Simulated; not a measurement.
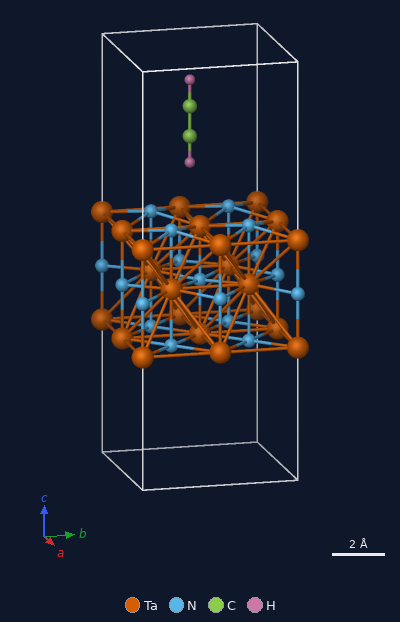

Figure 1. The input geometry (ball-and-stick view of the cell of the calculation, with the vacuum cut short, seen slightly off an axis). An atom can appear more than once, as a periodic image.

## Geometry relaxation, with input and output: Ta6HCN6 (part 1 of 3)

The run: geometry relaxation of Ta6HCN6 (slab, 28 atoms in the cell). Method and program: DFT PBE, scalar-relativistic, plane waves, PAW, no spin polarisation.

The structure derives from an entry of the Crystallography Open Database. The input holds or restrains some coordinates. Forces given for the steps count only the free coordinates. It belongs to a series of runs on one base structure; here: 1 C2H2 a cell, upright, over a hollow N-N site.

**Input file**
```yaml
crystal:
  lattice:
    - [6.2469625124, 0.0, 0.0]
    - [0.0, 6.2469625124, 0.0]
    - [0.0, 0.0, 25.7393695543]
  atoms:
    - { symbol: Ta, position: [0.5, 0.5, 0.3108079234] }
    - { symbol: Ta, position: [0.5, 0.0, 0.3108079234] }
    - { symbol: Ta, position: [0.0, 0.5, 0.3108079234] }
    - { symbol: Ta, position: [0.0, 0.0, 0.3108079234] }
    - { symbol: "N", position: [0.25, 0.25, 0.3108079234] }
    - { symbol: "N", position: [0.25, 0.75, 0.3108079234] }
    - { symbol: "N", position: [0.75, 0.25, 0.3108079234] }
    - { symbol: "N", position: [0.75, 0.75, 0.3108079234] }
    - { symbol: Ta, position: [0.75, 0.75, 0.3987673556] }
    - { symbol: Ta, position: [0.75, 0.25, 0.3987673556] }
    - { symbol: Ta, position: [0.25, 0.75, 0.3987673556] }
    - { symbol: Ta, position: [0.25, 0.25, 0.3987673556] }
    - { symbol: "N", position: [0.5, 0.5, 0.3945983457] }
    - { symbol: "N", position: [0.5, 0.0, 0.3945983457] }
    - { symbol: "N", position: [0.0, 0.5, 0.3945983457] }
    - { symbol: "N", position: [0.0, 0.0, 0.3945983457] }
    - { symbol: Ta, position: [0.0, 0.0, 0.4785017745] }
    - { symbol: Ta, position: [0.0, 0.5, 0.4785017745] }
    - { symbol: Ta, position: [0.5, 0.0, 0.4785017745] }
    - { symbol: Ta, position: [0.5, 0.5, 0.4785017745] }
    - { symbol: "N", position: [0.75, 0.75, 0.4906320157] }
    - { symbol: "N", position: [0.75, 0.25, 0.4906320157] }
    - { symbol: "N", position: [0.25, 0.75, 0.4906320157] }
    - { symbol: "N", position: [0.25, 0.25, 0.4906320157] }
    - { symbol: C, position: [0.25, 0.5, 0.6508418449] }
    - { symbol: C, position: [0.25, 0.5, 0.6040147461] }
    - { symbol: H, position: [0.25, 0.5, 0.6919617332] }
    - { symbol: H, position: [0.25, 0.5, 0.5628948579] }
basis:
  ecutwfc: 420
kpoints:
  mp_grid: { grid: [3, 3, 1] }
hamiltonian:
  xc: pbe
scf:
  occupations: { method: gaussian, width: 0.1 }
output:
  forces: true
  eigenvalues: true
  write_density: true
  write_potential: true
  elf: true
  volumetric_format: npy
relax:
  adjacent_minimum: "off"
  f_tol: 0.04
  max_steps: 100
  constraints: [{ sites: [0, 1, 2, 3, 4, 5, 6, 7] }]
efield:
  axis: 3
  dipole_correction: true
  ramp_width: 0.04
```

Command:
```bash
dft run input.yaml --threads 4 --pin off --max-ram 10240MiB --backend cpu --events-out ev --progress --plain --runs-dir out
```

**The program's output**
```
Engine: dft, x86_64-unknown-linux-gnu
Pseudopotentials: kind: paw
Pseudopotential: Ta, paw, valence charge 13, recommended cutoff 420 eV (normal), Ta.paw
Pseudopotential: N, paw, valence charge 5, recommended cutoff 420 eV (normal), N.paw
Pseudopotential: C, paw, valence charge 4, recommended cutoff 420 eV (normal), C.paw
Pseudopotential: H, paw, valence charge 1, recommended cutoff 420 eV (normal), H.paw
Functional definition: PBE
  parameter kappa = 0.804
  parameter beta = 0.06672455060314922
  exchange = pbe_x(kappa = kappa, mu = beta*pi^2/3)
  correlation = pbe_c(beta = beta)
Crystal: 28 atoms, lattice volume = 1004.467 Å³
Basis set: ecut = 420 eV, 19659 PW (Γ), exchange–correlation on 90×90×360 points (8 copies of the dense FFT grid, shifted against one another)
Bands: 141, of which v1, the nominal top of the filled ones, is band 113 counted from 1 (112 counted from 0)
Symmetry: 4 space group operations
Space group: Pmm2 (ITA 25), of the structure as read, at distance tolerance 1.0e-4 Å
k-points: 4 of 9
Non-local potential: Ta, projectors of the file, l = 0: 3, l = 1: 2, l = 2: 2, l = 3: 1
Non-local potential: N, projectors of the file, l = 0: 2, l = 1: 2, l = 2: 1
Non-local potential: C, projectors of the file, l = 0: 2, l = 1: 2, l = 2: 1
Non-local potential: H, projectors of the file, l = 0: 2, l = 1: 1
PAW form: soft (Blöchl's): semilocal exchange-correlation on the pseudo side does not see the compensation charge
PAW one-centre angular grid: Ta, 590 points (default); XC on 64 Gauss nodes
PAW one-centre angular grid: N, 110 points (default); XC on 64 Gauss nodes
PAW one-centre angular grid: C, 110 points (default); XC on 64 Gauss nodes
PAW one-centre angular grid: H, 110 points (default); XC on 64 Gauss nodes
Initial density: superposition of atomic densities (neutral atoms: chi_scale 0, normalization atom), corrected by the library's trained network
Initial wavefunctions: pseudopotential atomic-orbital guess
Functional: x = pbe(κ = 0.804, μ = 0.2195149727645171), c = pbe(β = 0.06672455060314922)
SCF iter   1: F=—  HF=-124339.438036 eV  |F-HF|=—  |Δ(HF+E_count)|=         —  Δρ=7.71e-3  dr2=6.06e0  ethr=1.77e-3  p=0.244 e·Å  D=4.40e-2 V/Å  ΔV_dip=-1.13 eV  dr2_dipole=1.66e0  V_vac-E_F(+/−)=2.49/3.62 eV  ⟨swp⟩=8.5  Hψ=2964  notcnv=0
efield: sawtooth ramp at fractional position 0.9814 (placed from the atoms, in the widest stretch of the axis that holds none; the zero of the levels goes with the place), width 0.0400; the density the first Hamiltonian is built on has a dipole p = 0.244 e·Å; the dipole correction subtracts the counter field D = 4.40e-2 V/Å, which shifts the + side's vacuum level by -1.13 eV against the − side's; the planar-averaged density in the ramp window peaks in size at 3.0e-5 e/Å³
preconditioner: auto → LDOS  [metal: Δε(μ)=0.036 eV  Ē_g=8.915 eV  σ=0.100 eV  W_gap=0.20  n_scr=148 (ndim 8)  ℏωp=13.4 eV  f_vac=0.631  D(μ)=17.09/eV (n_scr^D=94)  β→1.0]
SCF iter   2: F=—  HF=-124339.232076 eV  |F-HF|=—  |Δ(HF+E_count)|=   2.06e-1  Δρ=5.43e-3  dr2=4.06e-1  ethr=1.77e-3  p=0.160 e·Å  D=2.87e-2 V/Å  ΔV_dip=-0.74 eV  dr2_dipole=5.14e-6  V_vac-E_F(+/−)=3.03/3.77 eV  ⟨swp⟩=2.0  Hψ=907  notcnv=0  defer=44
SCF iter   3: F=—  HF=-124339.223763 eV  |F-HF|=—  |Δ(HF+E_count)|=   8.31e-3  Δρ=4.59e-3  dr2=3.55e-1  ethr=1.79e-4  p=0.207 e·Å  D=3.74e-2 V/Å  ΔV_dip=-0.96 eV  dr2_dipole=1.76e-2  V_vac-E_F(+/−)=2.82/3.78 eV  ⟨swp⟩=3.0  Hψ=898  notcnv=0  defer=51
SCF iter   4: F=—  HF=-124339.163265 eV  |F-HF|=—  |Δ(HF+E_count)|=   6.05e-2  Δρ=9.78e-4  dr2=2.65e-2  ethr=1.57e-4  p=0.165 e·Å  D=2.98e-2 V/Å  ΔV_dip=-0.77 eV  dr2_dipole=6.55e-4  V_vac-E_F(+/−)=3.03/3.80 eV  ⟨swp⟩=3.0  Hψ=685  notcnv=0  defer=51
SCF iter   5: F=—  HF=-124339.161055 eV  |F-HF|=—  |Δ(HF+E_count)|=   2.21e-3  Δρ=3.23e-4  dr2=2.98e-3  ethr=1.17e-5  p=0.170 e·Å  D=3.06e-2 V/Å  ΔV_dip=-0.79 eV  dr2_dipole=2.98e-5  V_vac-E_F(+/−)=3.04/3.83 eV  ⟨swp⟩=2.2  Hψ=779  notcnv=0  defer=48
SCF iter   6: F=—  HF=-124339.161099 eV  |F-HF|=—  |Δ(HF+E_count)|=   4.45e-5  Δρ=8.77e-5  dr2=2.26e-4  ethr=1.32e-6  p=0.173 e·Å  D=3.11e-2 V/Å  ΔV_dip=-0.80 eV  dr2_dipole=2.50e-5  V_vac-E_F(+/−)=3.06/3.86 eV  ⟨swp⟩=2.5  Hψ=751  notcnv=0  defer=48
SCF iter   7: F=-124339.161083 eV  HF=-124339.161102 eV  |F-HF|=1.88e-5  |Δ(HF+E_count)|=   2.78e-6  Δρ=3.33e-5  dr2=3.42e-5  ethr=1.77e-8  p=0.175 e·Å  D=3.15e-2 V/Å  ΔV_dip=-0.81 eV  dr2_dipole=5.63e-7  V_vac-E_F(+/−)=3.06/3.87 eV  ⟨swp⟩=28.2  Hψ=7110  notcnv=0
SCF 1 converged in 7 iterations: F = -124339.161083 eV  dr2 = 3.42e-5
  greatest PAW one-centre occupation: 0.999 electrons in one spin orbital (limit 2), on the Ta atom at site 11 (counted from 0), in its partial waves of l = 0
relax step   1: F+E_penalty+E_count = -124339.16108303 eV  Δ(F+E_penalty+E_count) = +0.000e0 eV  max|allowed force component| = 6.252e-1 eV/Å  Δτ_max = 0.0000 Å  (7 SCF iters, dr2 threshold 4.00e-5 eV, accepted)
Initial density: handed on by an earlier stage of this run
Initial wavefunctions: those handed on with the density
iter 1 solved again at ethr=6.19e-4 eV; its pass at ethr=3.10e-3 eV (dr2=1.40e0 eV) is discarded
SCF iter   1: F=—  HF=-124339.545007 eV  |F-HF|=—  |Δ(HF+E_count)|=         —  Δρ=1.32e-2  dr2=1.41e0  ethr=6.19e-4  p=0.175 e·Å  D=3.15e-2 V/Å  ΔV_dip=-0.81 eV  dr2_dipole=9.00e-3  V_vac-E_F(+/−)=3.06/3.87 eV  ⟨swp⟩=1.8  Hψ=1955  notcnv=0  defer=37
efield: sawtooth ramp at fractional position 0.9814 (handed on by an earlier solve), width 0.0400; the density the first Hamiltonian is built on has a dipole p = 0.175 e·Å; the dipole correction subtracts the counter field D = 3.15e-2 V/Å, which shifts the + side's vacuum level by -0.81 eV against the − side's; the planar-averaged density in the ramp window peaks in size at 1.5e-6 e/Å³
preconditioner: auto → LDOS  [metal: Δε(μ)=0.023 eV  Ē_g=8.963 eV  σ=0.100 eV  W_gap=0.13  n_scr=148 (ndim 8)  ℏωp=13.4 eV  f_vac=0.626  D(μ)=24.38/eV (n_scr^D=148)  β→1.0]
SCF iter   2: F=—  HF=-124340.536331 eV  |F-HF|=—  |Δ(HF+E_count)|=   9.91e-1  Δρ=1.99e-2  dr2=6.50e0  ethr=6.19e-4  p=-0.070 e·Å  D=-1.27e-2 V/Å  ΔV_dip=0.33 eV  dr2_dipole=8.97e-2  V_vac-E_F(+/−)=4.21/3.88 eV  ⟨swp⟩=4.0  Hψ=1028  notcnv=0  defer=37  recentre
SCF iter   3: F=—  HF=-124339.311872 eV  |F-HF|=—  |Δ(HF+E_count)|=    1.22e0  Δρ=5.25e-3  dr2=2.48e-1  ethr=6.19e-4  p=0.162 e·Å  D=2.91e-2 V/Å  ΔV_dip=-0.75 eV  dr2_dipole=2.69e-3  V_vac-E_F(+/−)=3.12/3.87 eV  ⟨swp⟩=4.0  Hψ=1158  notcnv=0  defer=37
SCF iter   4: F=—  HF=-124339.265776 eV  |F-HF|=—  |Δ(HF+E_count)|=   4.61e-2  Δρ=2.55e-4  dr2=1.74e-3  ethr=1.10e-4  p=0.156 e·Å  D=2.80e-2 V/Å  ΔV_dip=-0.72 eV  dr2_dipole=9.36e-5  V_vac-E_F(+/−)=3.15/3.87 eV  ⟨swp⟩=2.5  Hψ=766  notcnv=0  defer=37
SCF iter   5: F=—  HF=-124339.265217 eV  |F-HF|=—  |Δ(HF+E_count)|=   5.59e-4  Δρ=1.10e-4  dr2=4.70e-4  ethr=7.70e-7  p=0.158 e·Å  D=2.84e-2 V/Å  ΔV_dip=-0.73 eV  dr2_dipole=5.20e-5  V_vac-E_F(+/−)=3.14/3.87 eV  ⟨swp⟩=3.0  Hψ=1018  notcnv=0  defer=38
SCF iter   6: F=—  HF=-124339.265190 eV  |F-HF|=—  |Δ(HF+E_count)|=   2.69e-5  Δρ=4.25e-5  dr2=1.28e-4  ethr=2.08e-7  p=0.159 e·Å  D=2.86e-2 V/Å  ΔV_dip=-0.74 eV  dr2_dipole=2.31e-5  V_vac-E_F(+/−)=3.14/3.87 eV  ⟨swp⟩=2.0  Hψ=716  notcnv=0  defer=38
SCF iter   7: F=-124339.265175 eV  HF=-124339.265187 eV  |F-HF|=1.18e-5  |Δ(HF+E_count)|=   2.74e-6  Δρ=1.83e-5  dr2=1.32e-5  ethr=1.08e-8  p=0.158 e·Å  D=2.84e-2 V/Å  ΔV_dip=-0.73 eV  dr2_dipole=1.12e-6  V_vac-E_F(+/−)=3.14/3.87 eV  ⟨swp⟩=27.5  Hψ=6754  notcnv=0
SCF 2 converged in 7 iterations: F = -124339.265175 eV  dr2 = 1.32e-5
  greatest PAW one-centre occupation: 0.999 electrons in one spin orbital (limit 2), on the Ta atom at site 9 (counted from 0), in its partial waves of l = 0
relax step   2: F+E_penalty+E_count = -124339.26517526 eV  Δ(F+E_penalty+E_count) = -1.041e-1 eV  max|allowed force component| = 2.169e-1 eV/Å  Δτ_max = 0.1948 Å  (7 SCF iters, dr2 threshold 2.44e-5 eV, accepted)
[... from here on the SCF iterations and repeated set-up lines of each step are left out, up to the last step ...]
SCF 3 converged in 8 iterations: F = -124339.320558 eV  dr2 = 2.81e-7
relax step   3: F+E_penalty+E_count = -124339.32055799 eV  Δ(F+E_penalty+E_count) = -5.538e-2 eV  max|allowed force component| = 1.209e-1 eV/Å  Δτ_max = 0.1908 Å  (8 SCF iters, dr2 threshold 2.94e-6 eV, accepted)
SCF 4 converged in 8 iterations: F = -124339.403435 eV  dr2 = 1.44e-6
relax step   4: F+E_penalty+E_count = -124339.40343501 eV  Δ(F+E_penalty+E_count) = -8.288e-2 eV  max|allowed force component| = 3.331e-1 eV/Å  Δτ_max = 0.2000 Å  (8 SCF iters, dr2 threshold 1.76e-6 eV, accepted)
SCF 5 converged in 7 iterations: F = -124339.515339 eV  dr2 = 1.57e-5
relax step   5: F+E_penalty+E_count = -124339.51533897 eV  Δ(F+E_penalty+E_count) = -1.119e-1 eV  max|allowed force component| = 5.518e-1 eV/Å  Δτ_max = 0.1954 Å  (7 SCF iters, dr2 threshold 3.45e-5 eV, accepted)
SCF 6 converged in 6 iterations: F = -124339.700185 eV  dr2 = 9.49e-5
relax step   6: F+E_penalty+E_count = -124339.70018484 eV  Δ(F+E_penalty+E_count) = -1.848e-1 eV  max|allowed force component| = 6.035e-1 eV/Å  Δτ_max = 0.2000 Å  (6 SCF iters, dr2 threshold 1.00e-4 eV, accepted)
SCF 7 converged in 6 iterations: F = -124339.866398 eV  dr2 = 4.56e-5
relax step   7: F+E_penalty+E_count = -124339.86639793 eV  Δ(F+E_penalty+E_count) = -1.662e-1 eV  max|allowed force component| = 4.927e-1 eV/Å  Δτ_max = 0.1939 Å  (6 SCF iters, dr2 threshold 1.00e-4 eV, accepted)
SCF 8 converged in 6 iterations: F = -124339.872368 eV  dr2 = 7.25e-5
relax step   8: F+E_penalty+E_count = -124339.87236805 eV  Δ(F+E_penalty+E_count) = -5.970e-3 eV  max|allowed force component| = 9.695e-1 eV/Å  Δτ_max = 0.1945 Å  (6 SCF iters, dr2 threshold 1.00e-4 eV, accepted)
SCF 9 converged in 7 iterations: F = -124339.699790 eV  dr2 = 2.31e-5
relax step   9: F+E_penalty+E_count = -124339.69979004 eV  Δ(F+E_penalty+E_count) = +1.726e-1 eV  max|allowed force component| = 1.075e0 eV/Å  Δτ_max = 0.2000 Å  (7 SCF iters, dr2 threshold 1.00e-4 eV, rejected (line search))
SCF 10 converged in 9 iterations: F = -124339.991454 eV  dr2 = 8.55e-8
relax step  10: F+E_penalty+E_count = -124339.99145365 eV  Δ(F+E_penalty+E_count) = -1.191e-1 eV  max|allowed force component| = 2.843e-1 eV/Å  Δτ_max = 0.0724 Å  (9 SCF iters, accepted)
SCF 11 converged in 7 iterations: F = -124339.818244 eV  dr2 = 3.43e-6
relax step  11: F+E_penalty+E_count = -124339.81824358 eV  Δ(F+E_penalty+E_count) = +1.732e-1 eV  max|allowed force component| = 7.609e-1 eV/Å  Δτ_max = 0.1000 Å  (7 SCF iters, dr2 threshold 6.95e-6 eV, rejected (line search))
SCF 12 converged in 9 iterations: F = -124340.009159 eV  dr2 = 2.31e-8
relax step  12: F+E_penalty+E_count = -124340.00915933 eV  Δ(F+E_penalty+E_count) = -1.771e-2 eV  max|allowed force component| = 8.972e-2 eV/Å  Δτ_max = 0.0208 Å  (9 SCF iters, accepted)
SCF 13 converged in 7 iterations: F = -124340.012040 eV  dr2 = 9.77e-8
relax step  13: F+E_penalty+E_count = -124340.01204049 eV  Δ(F+E_penalty+E_count) = -2.881e-3 eV  max|allowed force component| = 7.507e-2 eV/Å  Δτ_max = 0.0211 Å  (7 SCF iters, accepted)
SCF iter   1: F=—  HF=-124340.018756 eV  |F-HF|=—  |Δ(HF+E_count)|=         —  Δρ=1.20e-3  dr2=1.72e-2  ethr=7.29e-5  p=0.081 e·Å  D=1.46e-2 V/Å  ΔV_dip=-0.38 eV  dr2_dipole=7.39e-4  V_vac-E_F(+/−)=3.41/3.78 eV  ⟨swp⟩=2.0  Hψ=956  notcnv=0  defer=51
efield: sawtooth ramp at fractional position 0.9814 (handed on by an earlier solve), width 0.0400; the density the first Hamiltonian is built on has a dipole p = 0.081 e·Å; the dipole correction subtracts the counter field D = 1.46e-2 V/Å, which shifts the + side's vacuum level by -0.38 eV against the − side's; the planar-averaged density in the ramp window peaks in size at 5.9e-6 e/Å³
preconditioner: auto → LDOS  [insulator: Δε(μ)=0.218 eV  Ē_g=8.915 eV  σ=0.100 eV  W_gap=0.68  n_scr=148 (ndim 8)  ℏωp=13.4 eV  f_vac=0.626  D(μ)=10.00/eV (n_scr^D=38)  ε∞_Penn≈3.2  β→1.0]
SCF iter   2: F=—  HF=-124340.025246 eV  |F-HF|=—  |Δ(HF+E_count)|=   6.49e-3  Δρ=1.72e-3  dr2=5.05e-2  ethr=7.59e-6  p=0.112 e·Å  D=2.02e-2 V/Å  ΔV_dip=-0.52 eV  dr2_dipole=2.15e-3  V_vac-E_F(+/−)=3.27/3.79 eV  ⟨swp⟩=3.0  Hψ=1068  notcnv=0  defer=51  recentre
SCF iter   3: F=—  HF=-124340.017116 eV  |F-HF|=—  |Δ(HF+E_count)|=   8.13e-3  Δρ=7.89e-4  dr2=8.89e-3  ethr=7.59e-6  p=0.078 e·Å  D=1.41e-2 V/Å  ΔV_dip=-0.36 eV  dr2_dipole=2.33e-4  V_vac-E_F(+/−)=3.42/3.79 eV  ⟨swp⟩=3.5  Hψ=890  notcnv=0  defer=51
SCF iter   4: F=—  HF=-124340.015522 eV  |F-HF|=—  |Δ(HF+E_count)|=   1.59e-3  Δρ=9.72e-5  dr2=7.38e-5  ethr=3.93e-6  p=0.085 e·Å  D=1.54e-2 V/Å  ΔV_dip=-0.40 eV  dr2_dipole=1.33e-6  V_vac-E_F(+/−)=3.39/3.79 eV  ⟨swp⟩=3.0  Hψ=674  notcnv=0  defer=51
SCF iter   5: F=—  HF=-124340.015309 eV  |F-HF|=—  |Δ(HF+E_count)|=   2.13e-4  Δρ=2.30e-5  dr2=5.02e-6  ethr=3.26e-8  p=0.084 e·Å  D=1.52e-2 V/Å  ΔV_dip=-0.39 eV  dr2_dipole=3.96e-7  V_vac-E_F(+/−)=3.40/3.79 eV  ⟨swp⟩=3.0  Hψ=979  notcnv=0  defer=51
SCF iter   6: F=—  HF=-124340.015314 eV  |F-HF|=—  |Δ(HF+E_count)|=   5.00e-6  Δρ=7.02e-6  dr2=6.10e-7  ethr=2.22e-9  p=0.084 e·Å  D=1.52e-2 V/Å  ΔV_dip=-0.39 eV  dr2_dipole=3.13e-8  V_vac-E_F(+/−)=3.40/3.79 eV  ⟨swp⟩=2.2  Hψ=842  notcnv=0  defer=51
SCF iter   7: F=—  HF=-124340.015314 eV  |F-HF|=—  |Δ(HF+E_count)|=   5.89e-7  Δρ=2.76e-6  dr2=1.13e-7  ethr=4.42e-11  p=0.084 e·Å  D=1.52e-2 V/Å  ΔV_dip=-0.39 eV  dr2_dipole=1.16e-9  V_vac-E_F(+/−)=3.40/3.79 eV  ⟨swp⟩=24.8  Hψ=5587  notcnv=0
SCF iter   8: F=-124340.015314 eV  HF=-124340.015314 eV  |F-HF|=2.08e-8  |Δ(HF+E_count)|=   3.99e-8  Δρ=9.41e-7  dr2=1.16e-8  ethr=4.42e-11  p=0.084 e·Å  D=1.52e-2 V/Å  ΔV_dip=-0.39 eV  dr2_dipole=4.00e-13  V_vac-E_F(+/−)=3.40/3.79 eV  ⟨swp⟩=12.8  Hψ=4091  notcnv=0
SCF 14 converged in 8 iterations: F = -124340.015314 eV  dr2 = 1.16e-8
relax step  14: F+E_penalty+E_count = -124340.01531428 eV  Δ(F+E_penalty+E_count) = -3.274e-3 eV  max|allowed force component| = 2.523e-2 eV/Å  Δτ_max = 0.0231 Å  (8 SCF iters, accepted)
```

Cost: the PBE relaxation behind this (28 atoms in its input) needed 3.2 min of wall time on 4 threads of Intel Xeon 6975P-C (Granite Rapids), with a peak memory of 2.6 GiB. The host was shared, so the time is rough. The program was a development build.
